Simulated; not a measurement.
**Single-point calculation of SiC**

The run: single-point calculation of SiC (P6₃mc, 8 atoms in the cell). Method and program: DFT r2SCAN, scalar-relativistic, plane waves, PAW, no spin polarisation.

The structure derives from a Materials Project entry. It belongs to a series of runs on one base structure; here: band edges sought over the zone. Figures and captions count atoms from 1; the log counts them from 0 in places.

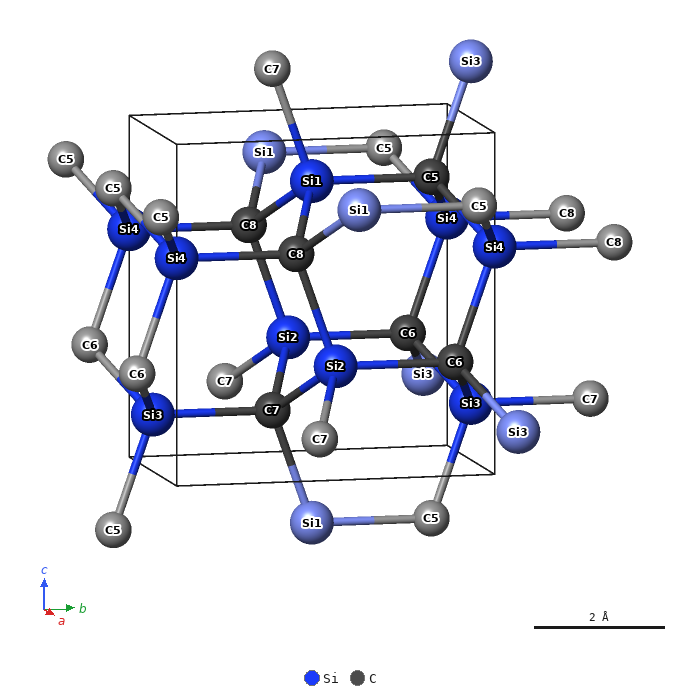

The input geometry (ball-and-stick view of the cell of the calculation, seen slightly off an axis; neighbours outside the cell are drawn fainter; atoms are numbered from 1 in the order of the input). An atom can appear more than once, as a periodic image. Near neighbours in the periodic cell (some may lie outside the picture): Si has 4 C at 1.88 to 1.90 Å; C has 4 Si at 1.88 to 1.90 Å.

## Input
```yaml
crystal:
  lattice:
    - [1.5376487874, 2.663285824, 0.0]
    - [0.0, 0.0, 5.0483410067]
    - [4.6129463623, -2.663285824, 0.0]
  atoms:
    - { symbol: Si, position: [0.5, 0.4996013828, 0.8333333333] }
    - { symbol: Si, position: [0.0, 0.4996013828, 0.3333333333] }
    - { symbol: Si, position: [0.5, 0.9996013828, 0.1666666667] }
    - { symbol: Si, position: [1.0, 0.9996013828, 0.6666666667] }
    - { symbol: C, position: [0.5, 0.8753986172, 0.8333333333] }
    - { symbol: C, position: [0.0, 0.8753986172, 0.3333333333] }
    - { symbol: C, position: [0.5, 0.3753986172, 0.1666666667] }
    - { symbol: C, position: [1.0, 0.3753986172, 0.6666666667] }
basis:
  ecutwfc: 500
kpoints:
  mp_grid: { grid: [10, 6, 6] }
  band_path: { path: [VBM, CBM], npoints: 2 }
hamiltonian:
  xc: r2scan
scf:
  occupations: { method: gaussian, width: 0.01 }
output:
  forces: true
  stress: true
  eigenvalues: true
checkpoint:
  read: start.run
  write: ck
  compress: false
  write_wavefunctions: false
  write_every: 100000
```

Command:
```bash
dft run input.yaml --threads 1 --pin off --max-ram 2560MiB --backend cpu --events-out ev --progress --plain --runs-dir out
```

## Output
```
Engine: dft, x86_64-unknown-linux-gnu
Pseudopotentials: kind: paw
Pseudopotential: Si, paw, valence charge 4, recommended cutoff 500 eV (meta_gga), Si.paw
Pseudopotential: C, paw, valence charge 4, recommended cutoff 500 eV (meta_gga), C.paw
Functional definition: r2SCAN
  parameter k0 = 0.174
  parameter k1 = 0.065
  parameter a1 = 4.9479
  exchange = r2scan_x(k0 = k0, k1 = k1, a1 = a1)
  correlation = r2scan_c
Crystal: 8 atoms, lattice volume = 82.696 Å³
Basis set: ecut = 500 eV, 2151 PW (Γ), exchange–correlation on 96×160×160 points (64 copies of the dense FFT grid, shifted against one another)
Bands: 24, of which v1, the nominal top of the filled ones, is band 16 counted from 1 (15 counted from 0)
Symmetry: 8 space group operations
Space group: P63mc (ITA 186), of the structure as read, at distance tolerance 4.4e-5 Å
k-points: 96 of 360 (time reversal used)
Non-local potential: Si, projectors of the file, l = 0: 2, l = 1: 2, l = 2: 2
Non-local potential: C, projectors of the file, l = 0: 2, l = 1: 2, l = 2: 1
PAW form: soft (Blöchl's): semilocal exchange-correlation on the pseudo side does not see the compensation charge
PAW frozen core: Si, regenerated for the run's functional (the file was generated under x = pbe(κ = 0.804, μ = 0.2195149727645171), c = pbe(β = 0.06672455060314922))
PAW frozen core: C, regenerated for the run's functional (the file was generated under x = pbe(κ = 0.804, μ = 0.2195149727645171), c = pbe(β = 0.06672455060314922))
PAW one-centre angular grid: Si, 302 points (default); XC on 160 Gauss nodes
PAW one-centre angular grid: C, 302 points (default); XC on 239 of its mesh's 2573 points in the sphere
Initial density: read from a saved state, or passed on in memory by an earlier SCF of this step, an earlier step, the calling program or the single point that the run made first
Initial wavefunctions: pseudopotential atomic-orbital guess
Functional: x = r2scan, c = r2scan; τ floored in thin density (d = 2e-4 eV/Å³)
iter 1 solved again at ethr=8.75e-8 eV; its pass at ethr=3.10e-3 eV (dr2=2.80e-5 eV) is discarded
SCF iter   1: F=—  HF=-3565.303601 eV  |F-HF|=—  |Δ(HF+E_count)|=         —  Δρ=8.22e-7  dr2=2.24e-10  dr2_τ=4.99e-11  ethr=8.75e-8  ⟨swp⟩=3.3  Hψ=20079  notcnv=0
eigensolver tolerance schedule: the retry pair's looser diagonalisation over-reported the residual by 124972.38 of it (diagonalisation noise at an unbounded share of the residual, at the tolerance the schedule requests for it); recorded, not acted on — ethr = c·dr2/N_el stays at c = 1.0e-1
preconditioner: auto → none  [insulator: Δε(μ)=2.693 eV  Ē_g=12.744 eV  σ=0.010 eV  W_gap=1.00  n_scr=10 (ndim 8)  ℏωp=23.1 eV  f_vac=0.000  D(μ)=0.00/eV (n_scr^D=0)  ε∞_Penn≈4.3]
SCF iter   2: F=-3565.303601 eV  HF=-3565.303601 eV  |F-HF|=5.28e-11  |Δ(HF+E_count)|=   4.29e-8  Δρ=3.43e-7  dr2=1.01e-10  dr2_τ=2.91e-11  ethr=1.00e-12  ⟨swp⟩=6.0  Hψ=8887  notcnv=0
SCF 1 converged in 2 iterations: F = -3565.303601 eV  dr2 = 1.01e-10
  greatest PAW one-centre occupation: 0.659 electrons in one spin orbital (limit 2), on the C atom at site 7 (counted from 0), in its partial waves of l = 0
NSCF: frozen V_eff on 64 k-points
NSCF: frozen V_eff on 64 k-points
NSCF: frozen V_eff on 64 k-points
NSCF: frozen V_eff on 64 k-points
NSCF: frozen V_eff on 20 k-points
NSCF: frozen V_eff on 21 k-points
NSCF: frozen V_eff on 18 k-points
NSCF: frozen V_eff on 18 k-points
NSCF: frozen V_eff on 18 k-points
NSCF: frozen V_eff on 11 k-points
NSCF: frozen V_eff on 3 k-points
SCF converged after 2 iterations
Free energy (F): -3565.303601 eV
Harris-Foulkes:  -3565.303601 eV  (|F-HF|=5.28e-11)
Internal energy: -3565.303601 eV  (E = F + TS)
E sigma→0 (E₀):  -3565.303601 eV
Fermi energy:    10.872014 eV
--- Per-component energies (eV) ---
  E_band       = 102.345928
  E_kinetic    = 544.445091
  E_local      = -417.926213  (includes V_loc(G=0)·N_el)
  E_nonlocal   = 201.364729
  E_hartree    = 131.738878
  E_xc         = -405.565353
  E_vxc        = -474.754070  (∫ρ·V_xc dr)
  E_paw        = -2481.137237  (= ΣΔE_a)
  E_vpaw       = -36.546264  (= ΣTr[D̂ρ^β])
  E_aug_tail   = 0.000033  (compensation charges beyond the density's cutoff)
  E_vtau       = 22.284693  (kinetic-family band-sum trace: ∫τ·v_τ [+ j·A + Jᵃ·Aᵃ] dr)
  E_ewald      = -1137.818701
  E_core_change = -0.404827  (= ΣΔE_core)
  E_smearing   = -0.000000  (= −TS)
  E_closure    = -0.000000  (closes the sum)
  Σ components = -3565.303601   (vs F -3565.303601, Δ=0.00e0)
--- Forces (eV/Å), atoms counted from 1 ---
  atom   1  Si    -0.00003422     0.00001975    -0.00011796
  atom   2  Si    -0.00003422     0.00001975    -0.00011796
  atom   3  Si     0.00003422    -0.00001975    -0.00011796
  atom   4  Si     0.00003422    -0.00001975    -0.00011796
  atom   5  C     -0.00004401     0.00002541     0.00011281
  atom   6  C     -0.00004401     0.00002541     0.00011281
  atom   7  C      0.00004401    -0.00002541     0.00011281
  atom   8  C      0.00004401    -0.00002541     0.00011281
  max |Σ_I F_I| component: 2.06e-5 eV/Å
--- Stress (GPa, compression-positive) ---
        0.005795       0.000967       0.000000
        0.000967       0.006911      -0.000000
        0.000000      -0.000000      -0.011644
  P = ⅓ Tr σ = 0.0004 GPa (0.004 kbar)
--- Band table (eV; the first three rows and the last of 96) ---
  k-point 0: bands = ["-6.8295", "-3.4337", "-3.2023", "-1.9354", "0.5324", "1.4594", "2.9786", "3.9044", "6.0500", "6.1651", "8.1429", "8.1429", "8.2704", "9.4123", "9.5254", "9.5254", "12.7464", "14.1793", "14.8910", "16.2740", "16.7162", "16.7163", "16.9817", "17.1636"]
  k-point 1: bands = ["-6.7046", "-4.0076", "-3.0969", "-1.6902", "0.6477", "1.4641", "3.3708", "3.7366", "6.1491", "6.6937", "7.4435", "7.9238", "8.3486", "9.0418", "9.3314", "9.4553", "12.9042", "14.3483", "15.3034", "16.2645", "16.7567", "16.9800", "17.0780", "17.2569"]
  k-point 2: bands = ["-6.3333", "-4.9219", "-2.7912", "-1.8369", "0.9837", "1.8418", "3.1026", "4.9516", "5.9101", "6.4377", "7.4268", "7.6411", "7.8733", "8.5701", "9.0377", "9.2240", "13.3593", "14.8971", "14.9171", "16.8589", "17.2148", "17.3143", "17.4667", "17.5023"]
  k-point 95: bands = ["-2.5681", "-2.5681", "-2.5681", "-2.5681", "0.9840", "0.9840", "0.9840", "0.9840", "6.9675", "6.9675", "6.9675", "6.9675", "7.0866", "7.0866", "7.0866", "7.0866", "13.2377", "13.2377", "13.2377", "13.2377", "15.3136", "15.3136", "15.3136", "15.3136"]
```

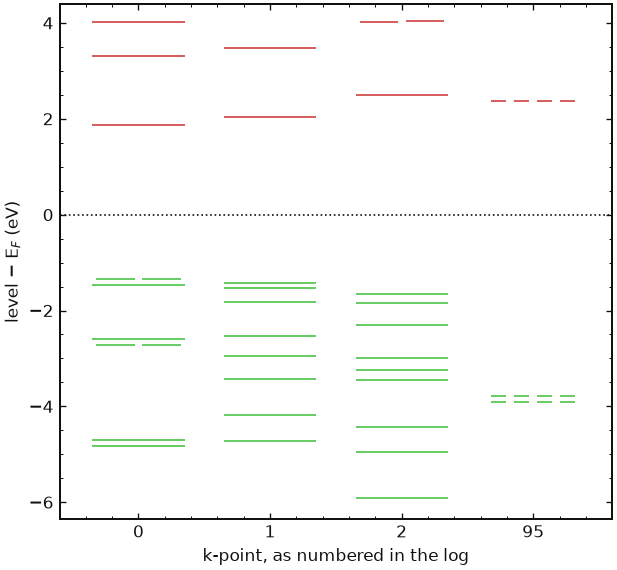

Kohn–Sham levels near the Fermi level (dotted) at the few k-points that the log prints; levels within 0.02 eV of each other stand side by side. Among these points the highest filled and lowest empty levels are 3.22 eV apart; the gap on the full mesh, 2.69 eV, has an edge at a point that isn't printed.

## Summary

- outcome: converged
- space group (tolerance 0.01 Å): P6₃mc (186)
- electrons treated: 32
- free energy: −3565.3036 eV
- Fermi energy: 10.872 eV
- gap on the k-point mesh: 2.69 eV
- gap on the band path: 2.65 eV
- pressure: 0.00 GPa
- largest force (length of the vector): under 0.001 eV/Å
- hardware: 1 thread of Intel Xeon @ 2.50GHz (Skylake/Cascade Lake), 189 GiB of memory available, shared host
- wall time: 2.4 min
- peak memory: 0.57 GiB
